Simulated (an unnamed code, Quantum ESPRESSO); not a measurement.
# Monolayer H-MoSe2: surface electronic structure, part 4 of 7

Wanted: the bands by layer, the work function or ionisation potential, and valence spectra of monolayer H-MoSe2.

From the literature, measured:
- Band energy, valence band maximum at K minus that at Gamma: 0.44 eV (micro-ARPES; exfoliated monolayer, graphene cap, graphite support; 110 K; Monolayer on graphite with graphene cap; analyzer energy resolution about 50 meV). “Determination of band offsets, hybridization, and exciton binding in 2D semiconductor heterostructures”, 2017, pmc:5298850.
- Spin–orbit splitting, valence band splitting at K: 180 meV (ARPES (earlier work); monolayer MoSe2; rounded literature value quoted for comparison). Quoted in “Electronic Structure, Surface Doping, and Optical Response in Epitaxial WSe2 Thin Films”, 2016, arxiv:1603.06308.
- Band energy, conduction band Q point against Fermi level: 0.86 eV (scanning tunneling spectroscopy; MBE-grown single layer on graphite; 77 K; sample bias relative to Fermi level; depends on doping and substrate alignment; compare only differences between critical points). “Probing critical point energies of transition metal dichalcogenides: surprising indirect gap of single layer SL-WSe2”, 2014, arxiv:1412.8487.

The unnamed code and Quantum ESPRESSO 7.5; DFT, PBEsol, plane-wave PAW, default files, scalar-relativistic (the session's first sound run).

So far, gap on the k-mesh (eV): step 2 (relaxing the atoms, PBEsol) 1.59; step 4 (with spin–orbit coupling, PBEsol spin-orbit) 1.50.

## Step 5: Quantum ESPRESSO: self-consistent run

This step: DFT, PBEsol, plane waves, ultrasoft GBRV pseudopotentials, scalar-relativistic (Quantum ESPRESSO 7.5).

The main run's cell is run in Quantum ESPRESSO, with other potentials, to see which digits hang on the program.

Contents of scf.in:

```
&control
  calculation = 'scf'
  prefix = 'pes'
  outdir = './tmp'
  pseudo_dir = './pp'
  tprnfor = .true.
/
&system
  ibrav = 0
  nat = 3
  ntyp = 2
  ecutwfc = 40.0
  ecutrho = 200.0
  occupations = 'smearing'
  nbnd = 21
  smearing = 'fd'
  degauss = 0.00147
/
&electrons
  conv_thr = 3e-09
  mixing_beta = 0.3
  electron_maxstep = 120
  mixing_mode = 'local-TF'
/
ATOMIC_SPECIES
Se 78.9710 se_pbesol_v1.uspp.F.UPF
Mo 95.9500 mo_pbesol_v1.uspp.F.UPF
CELL_PARAMETERS angstrom
 3.235761077 -0.000000000 -0.000000000
 -1.617880538 2.802251293 0.000000000
 -0.000000000 0.000000000 18.225535999
ATOMIC_POSITIONS crystal
Se -0.000000000 -0.000000000 0.591648144
Mo 0.333333333 0.666666667 0.499939777
Se -0.000000000 -0.000000000 0.408234745
K_POINTS automatic
12 12 1 0 0 0
```

On the command line:

```
> OMP_NUM_THREADS=1 mpirun -n 4 pw.x -nk 4 -in scf.in > scf.out
```

The log of the run:

```text
Program PWSCF v.7.5 starts

     This program is part of the open-source Quantum ESPRESSO suite
     for quantum simulation of materials; please cite
         "P. Giannozzi et al., J. Phys.:Condens. Matter 21 395502 (2009);
         "P. Giannozzi et al., J. Phys.:Condens. Matter 29 465901 (2017);
         "P. Giannozzi et al., J. Chem. Phys. 152 154105 (2020);
          URL
     in publications or presentations arising from this work. More details at

     Parallel version (MPI & OpenMP), running on       4 processor cores
     Number of MPI processes:                 4
     Threads/MPI process:                     1

     MPI processes distributed on     1 nodes
     126406 MiB available memory on the printing compute node when the environment starts

     Current dimensions of program PWSCF are:
     Max number of different atomic species (ntypx) = 10
     Max number of k-points (npk) =  40000
     Max angular momentum in pseudopotentials (lmaxx) =  4
     Message from routine setup:
     using ibrav=0 with symmetry is DISCOURAGED, use correct ibrav instead

     K-points division:     npool     =       4
     Subspace diagonalization in iterative solution of the eigenvalue problem:
     a serial algorithm will be used

     G-vector sticks info
     --------------------
     sticks:   dense  smooth     PW     G-vecs:    dense   smooth      PW
     Sum         511     421    121                53261    38299    6473

     Using Slab Decomposition

     bravais-lattice index     =            0
     lattice parameter (alat)  =       6.1147  a.u.
     unit-cell volume          =    1115.2197 (a.u.)^3
     number of atoms/cell      =            3
     number of atomic types    =            2
     number of electrons       =        26.00
     number of Kohn-Sham states=           21
     kinetic-energy cutoff     =      40.0000  Ry
     charge density cutoff     =     200.0000  Ry
     scf convergence threshold =      3.0E-09
     mixing beta               =       0.3000
     number of iterations used =            8  local-TF  mixing
     Exchange-correlation= SLA  PW   PSX  PSC
                           (   1   4  10   8   0   0   0)

     celldm(1)=   6.114702  celldm(2)=   0.000000  celldm(3)=   0.000000
     celldm(4)=   0.000000  celldm(5)=   0.000000  celldm(6)=   0.000000

     crystal axes: (cart. coord. in units of alat)
               a(1) = (   1.000000  -0.000000  -0.000000 )
               a(2) = (  -0.500000   0.866025   0.000000 )
               a(3) = (  -0.000000   0.000000   5.632535 )

     reciprocal axes: (cart. coord. in units 2 pi/alat)
               b(1) = (  1.000000  0.577350  0.000000 )
               b(2) = (  0.000000  1.154701  0.000000 )
               b(3) = (  0.000000  0.000000  0.177540 )

     PseudoPot. # 1 for Se read from file:
     ./pp/se_pbesol_v1.uspp.F.UPF
     Pseudo is Ultrasoft + core correction, Zval =  6.0
     Generated by new atomic code, or converted to UPF format
     Using radial grid of  877 points,  6 beta functions with:
                l(1) =   0
                l(2) =   0
                l(3) =   1
                l(4) =   1
                l(5) =   2
                l(6) =   2
     Q(r) pseudized with  8 coefficients,  rinner =    1.300   1.300   1.300
                                                       1.300   1.300

     PseudoPot. # 2 for Mo read from file:
     ./pp/mo_pbesol_v1.uspp.F.UPF
     Pseudo is Ultrasoft + core correction, Zval = 14.0
     Generated by new atomic code, or converted to UPF format
     Using radial grid of  889 points,  6 beta functions with:
                l(1) =   0
                l(2) =   0
                l(3) =   1
                l(4) =   1
                l(5) =   2
                l(6) =   2
     Q(r) pseudized with  6 coefficients,  rinner =    1.000   1.000   1.000
                                                       1.000   1.000

     atomic species   valence    mass     pseudopotential
     Se                6.00    78.97100     Se( 1.00)
     Mo               14.00    95.95000     Mo( 1.00)

      6 Sym. Ops. (no inversion) found

   Cartesian axes

     site n.     atom                  positions (alat units)
         1        Se     tau(   1) = (   0.0000000   0.0000000   3.3324786  )
         2        Mo     tau(   2) = (  -0.0000000   0.5773503   2.8159281  )
         3        Se     tau(   3) = (   0.0000000   0.0000000   2.2993963  )

     number of k points=    19  Fermi-Dirac smearing, width (Ry)=  0.0015
                       cart. coord. in units 2pi/alat
        k(    1) = (   0.0000000   0.0000000   0.0000000), wk =   0.0138889
        k(    2) = (   0.0000000   0.0962250   0.0000000), wk =   0.0833333
        k(    3) = (   0.0000000   0.1924501   0.0000000), wk =   0.0833333
        k(    4) = (   0.0000000   0.2886751   0.0000000), wk =   0.0833333
        k(    5) = (   0.0000000   0.3849002   0.0000000), wk =   0.0833333
        k(    6) = (   0.0000000   0.4811252   0.0000000), wk =   0.0833333
        k(    7) = (   0.0000000  -0.5773503   0.0000000), wk =   0.0416667
        k(    8) = (   0.0833333   0.1443376   0.0000000), wk =   0.0833333
        k(    9) = (   0.0833333   0.2405626   0.0000000), wk =   0.1666667
        k(   10) = (   0.0833333   0.3367877   0.0000000), wk =   0.1666667
        k(   11) = (   0.0833333   0.4330127   0.0000000), wk =   0.1666667
        k(   12) = (   0.0833333   0.5292377   0.0000000), wk =   0.1666667
        k(   13) = (   0.1666667   0.2886751   0.0000000), wk =   0.0833333
        k(   14) = (   0.1666667   0.3849002   0.0000000), wk =   0.1666667
        k(   15) = (   0.1666667   0.4811252   0.0000000), wk =   0.1666667
        k(   16) = (   0.1666667   0.5773503   0.0000000), wk =   0.0833333
        k(   17) = (   0.2500000   0.4330127   0.0000000), wk =   0.0833333
        k(   18) = (   0.2500000   0.5292377   0.0000000), wk =   0.1666667
        k(   19) = (   0.3333333   0.5773503   0.0000000), wk =   0.0277778

     Dense  grid:    53261 G-vectors     FFT dimensions: (  27,  27, 160)

     Smooth grid:    38299 G-vectors     FFT dimensions: (  25,  25, 144)

     Initial potential from superposition of free atoms

     starting charge      25.9989, renormalised to      26.0000

     negative rho (up, down):  2.284E-03 0.000E+00
     Starting wfcs are   21 randomized atomic wfcs

     Self-consistent Calculation
[...]
Davidson diagonalization with overlap
     ethr =  1.02E-06,  avg # of iterations =  4.1

     negative rho (up, down):  3.164E-03 0.000E+00

     total energy              =    -226.10227411 Ry
     estimated scf accuracy    <       0.00014976 Ry

     iteration # 10     ecut=    40.00 Ry     beta= 0.30
     Davidson diagonalization with overlap
     ethr =  5.76E-07,  avg # of iterations =  4.5

     negative rho (up, down):  2.647E-03 0.000E+00

     total energy              =    -226.10230466 Ry
     estimated scf accuracy    <       0.00002911 Ry

     iteration # 11     ecut=    40.00 Ry     beta= 0.30
     Davidson diagonalization with overlap
     ethr =  1.12E-07,  avg # of iterations =  5.0

     negative rho (up, down):  2.373E-03 0.000E+00

     total energy              =    -226.10231322 Ry
     estimated scf accuracy    <       0.00000812 Ry

     iteration # 12     ecut=    40.00 Ry     beta= 0.30
     Davidson diagonalization with overlap
     ethr =  3.12E-08,  avg # of iterations =  2.8

     negative rho (up, down):  2.376E-03 0.000E+00

     total energy              =    -226.10231568 Ry
     estimated scf accuracy    <       0.00000009 Ry

     iteration # 13     ecut=    40.00 Ry     beta= 0.30
     Davidson diagonalization with overlap
     ethr =  3.44E-10,  avg # of iterations =  4.0

     negative rho (up, down):  2.378E-03 0.000E+00

     total energy              =    -226.10231587 Ry
     estimated scf accuracy    <       0.00000002 Ry

     iteration # 14     ecut=    40.00 Ry     beta= 0.30
     Davidson diagonalization with overlap
     ethr =  8.94E-11,  avg # of iterations =  2.2

     negative rho (up, down):  2.372E-03 0.000E+00

     total energy              =    -226.10231591 Ry
     estimated scf accuracy    <       0.00000001 Ry

     iteration # 15     ecut=    40.00 Ry     beta= 0.30
     Davidson diagonalization with overlap
     ethr =  3.94E-11,  avg # of iterations =  2.0

     negative rho (up, down):  2.372E-03 0.000E+00

     End of self-consistent calculation

          k = 0.0000 0.0000 0.0000 (  4773 PWs)   bands (ev):

   -60.3539 -34.5803 -34.3272 -34.3272 -14.1511 -13.1068  -5.3263  -1.7741
    -1.7741  -1.7250  -0.7274  -0.7274  -0.1290   3.4143   3.4143   3.6653
     3.6653   4.7003   5.1590   5.6756   6.7580

          k = 0.0000 0.0962 0.0000 (  4755 PWs)   bands (ev):

   -60.3519 -34.5757 -34.3491 -34.3322 -14.0471 -13.0492  -5.2000  -2.0364
    -1.9864  -1.6688  -0.8963  -0.6282  -0.1421   3.1072   3.1741   3.5044
     3.5656   4.8697   5.2994   5.9138   7.2121

          k = 0.0000 0.1925 0.0000 (  4749 PWs)   bands (ev):

   -60.3462 -34.5632 -34.4083 -34.3457 -13.7487 -12.8839  -4.8645  -2.6799
    -2.5265  -1.3746  -1.2957  -0.7084  -0.2631   2.4467   2.7977   3.1303
     3.8988   5.2712   5.7014   6.3391   7.8486

          k = 0.0000 0.2887 0.0000 (  4735 PWs)   bands (ev):

   -60.3386 -34.5460 -34.4882 -34.3641 -13.2987 -12.6364  -4.5284  -3.3839
    -3.2013  -1.7459  -1.0964  -0.9605  -0.5805   2.1480   2.7453   2.9981
     4.2190   5.8925   6.3329   6.8801   8.4430

          k = 0.0000 0.3849 0.0000 (  4762 PWs)   bands (ev):

   -60.3309 -34.5672 -34.5288 -34.3824 -12.7798 -12.3566  -4.7890  -3.9264
    -3.6079  -2.1266  -1.4563  -0.7806  -0.5479   2.2952   2.5022   3.4603
     4.4312   6.6837   7.0959   7.5121   7.7413

          k = 0.0000 0.4811 0.0000 (  4782 PWs)   bands (ev):

   -60.3252 -34.6243 -34.5161 -34.3958 -12.3332 -12.1244  -5.3653  -4.4999
    -3.6094  -2.3746  -1.6515  -0.6071  -0.2700   2.4418   2.6206   3.8430
     4.5364   6.4516   7.5245   7.5667   8.3840

          k = 0.0000-0.5774 0.0000 (  4804 PWs)   bands (ev):

   -60.3232 -34.6451 -34.5115 -34.4007 -12.1492 -12.0320  -5.6172  -4.7185
    -3.6346  -2.4602  -1.7093  -0.4430  -0.1796   2.4537   2.8190   3.9757
     4.5664   5.8833   7.7083   7.8891   8.5224

          k = 0.0833 0.1443 0.0000 (  4738 PWs)   bands (ev):

   -60.3480 -34.5672 -34.3885 -34.3425 -13.8458 -12.9376  -4.9666  -2.4776
    -2.3359  -1.4817  -1.3186  -0.5150  -0.2069   2.6299   2.7767   3.1977
     3.8269   5.1451   5.5717   6.2256   7.7306

          k = 0.0833 0.2406 0.0000 (  4744 PWs)   bands (ev):

[...]
4.1583   5.6580   6.0941   6.7133   8.1933

          k = 0.0833 0.3368 0.0000 (  4766 PWs)   bands (ev):

[...]
4.3812   6.3876   6.8153   7.3410   8.4138

          k = 0.0833 0.4330 0.0000 (  4776 PWs)   bands (ev):

[...]
4.4272   7.0304   7.4352   7.5876   8.1037

          k = 0.0833 0.5292 0.0000 (  4772 PWs)   bands (ev):

[...]
4.2854   6.1409   8.1146   8.1724   8.7441

          k = 0.1667 0.2887 0.0000 (  4740 PWs)   bands (ev):

[...]
4.3927   6.2872   6.7177   7.3002   8.8558

          k = 0.1667 0.3849 0.0000 (  4777 PWs)   bands (ev):

[...]
4.5027   7.0983   7.4985   7.9218   8.1345

          k = 0.1667 0.4811 0.0000 (  4776 PWs)   bands (ev):

[...]
4.5318   6.7710   8.1971   8.2831   8.9204

          k = 0.1667 0.5774 0.0000 (  4778 PWs)   bands (ev):

   -60.3214 -34.6191 -34.5075 -34.4504 -12.0197 -11.9428  -5.2282  -4.7914
    -3.5084  -2.7666  -2.0040  -1.6923   0.0924   2.3635   3.1382   3.4294
     4.5311   6.2412   8.7458   8.9288   9.2139

          k = 0.2500 0.4330 0.0000 (  4786 PWs)   bands (ev):

   -60.3232 -34.5865 -34.5115 -34.4611 -12.1913 -12.0261  -4.8129  -4.5045
    -3.2399  -2.9803  -2.6031  -1.3969  -0.0868   2.2675   2.9768   3.0157
     4.6844   7.3060   8.0422   8.2774   8.6172

          k = 0.2500 0.5292 0.0000 (  4786 PWs)   bands (ev):

   -60.3203 -34.5905 -34.5052 -34.4927 -11.9447 -11.8890  -4.8560  -4.8028
    -3.4479  -2.8891  -2.8524  -1.7478   0.1731   2.1926   2.9863   3.3673
     4.8694   6.7316   7.9797   8.9415   9.4238

          k = 0.3333 0.5774 0.0000 (  4806 PWs)   bands (ev):

   -60.3193 -34.5668 -34.5297 -34.5029 -11.8561 -11.8351  -4.9732  -4.4216
    -3.8556  -3.1089  -2.7870  -1.9087   0.3320   2.0191   2.8485   3.6167
     5.0437   7.0646   7.1596   9.3169  10.2493

     the Fermi energy is     1.0192 ev

!    total energy              =    -226.10231590 Ry
     estimated scf accuracy    <          1.1E-10 Ry
     smearing contrib. (-TS)   =      -0.00000000 Ry
     internal energy E=F+TS    =    -226.10231590 Ry

     The total energy is F=E-TS. E is the sum of the following terms:
     one-electron contribution =    -910.68137599 Ry
     hartree contribution      =     457.18201413 Ry
     xc contribution           =     -78.17518182 Ry
     ewald contribution        =     305.57222778 Ry

     convergence has been achieved in  15 iterations

     negative rho (up, down):  2.372E-03 0.000E+00

     Forces acting on atoms (cartesian axes, Ry/au):

     atom    1 type  1   force =     0.00000000    0.00000000    0.00195714
     atom    2 type  2   force =     0.00000000    0.00000000    0.00003052
     atom    3 type  1   force =     0.00000000    0.00000000   -0.00198766

     Total force =     0.002790     Total SCF correction =     0.000005

     XML data file, charge density, pseudopotentials, collected wavefunctions

     Called by init_run:

     Called by electrons:

     Called by c_bands:

     Called by *egterg:

     Called by h_psi:

     General routines

     Parallel routines

=------------------------------------------------------------------------------=
   JOB DONE.
=------------------------------------------------------------------------------=
```

This step gave:

```
free energy       : -3076.2787 eV
Fermi energy      : 1.019 eV
gap on the k-mesh : 1.588 eV
```

## Step 6: Quantum ESPRESSO: planar potential

pp.x writes the bare plus Hartree potential and average.x takes its planar mean, whose flat part in the vacuum is the vacuum level.

Contents of pp.in:

```
&inputpp
  prefix = 'pes'
  outdir = './tmp'
  filplot = 'v.dat'
  plot_num = 11
/
```

Contents of average.in:

```
1
v.dat
1.0
400
3
3.779
```

On the command line:

```
> OMP_NUM_THREADS=1 pp.x -in pp.in > pp.out
> OMP_NUM_THREADS=1 average.x < average.in > average.out
```

The log of the run:

```text
[banner, memory and clock lines left out]
Program POST-PROC v.7.5 starts

          URL

     ./tmp/pes.save/

     IMPORTANT: XC functional enforced from input :
     Exchange-correlation= PBESOL
                           (   1   4  10   8   0   0   0)
     Any further DFT definition will be discarded
     Please, verify this is what you really want

     G-vector sticks info

     negative rho (up, down):  2.372E-03 0.000E+00

     Calling punch_plot, plot_num =  11
     Writing data to file  v.dat
     Message from routine chdens:
     namelist plot not found or invalid, exiting
```

Hardware: 1 MPI rank.

This step gave:

| Item | Value |
| --- | --- |
| ionisation potential, upper face | 5.323 eV |
| upper vacuum level less the lowest empty level (Kohn–Sham affinity) | 3.735 eV |
| ionisation potential, lower face | 5.323 eV |

From the valence-band maximum. Table of planar mean, electrostatic potential by z:

```
z (Å)  planar mean, electrostatic potential (eV)
    0                                       5.32
    1                                       5.32
    2                                       5.32
    3                                       5.32
    4                                       5.32
    5                                       5.28
    6                                       4.58
    7                                      -8.59
    8                                      -7.54
    9                                      -24.9
   10                                      -5.10
   11                                      -14.5
   12                                       3.86
   13                                       5.25
   14                                       5.32
   15                                       5.32
   16                                       5.32
   17                                       5.32
   18                                       5.32
```

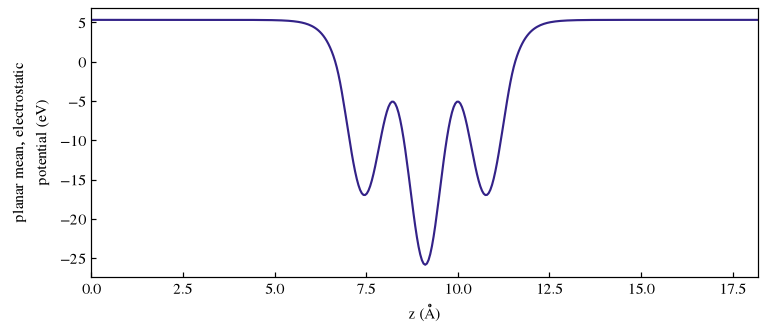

Planar mean, electrostatic potential, plotted against z.

(Part 4 of 7 ends here.)

[Logs are printed without paths, hosts, clocks, repeated set-up lines and the standing remarks that a program may print on its own settings, such as how far it seeks lower states.]

[Hosts, paths, dates, database ids (printed as entryN), source tags and the programs' standing remarks are cut or masked in the printed files.]

[Maps of the electrostatic potential energy from the unnamed code leave out the sawtooth potential of an applied field or a dipole correction, so their vacuum need not be flat; work functions include it.]
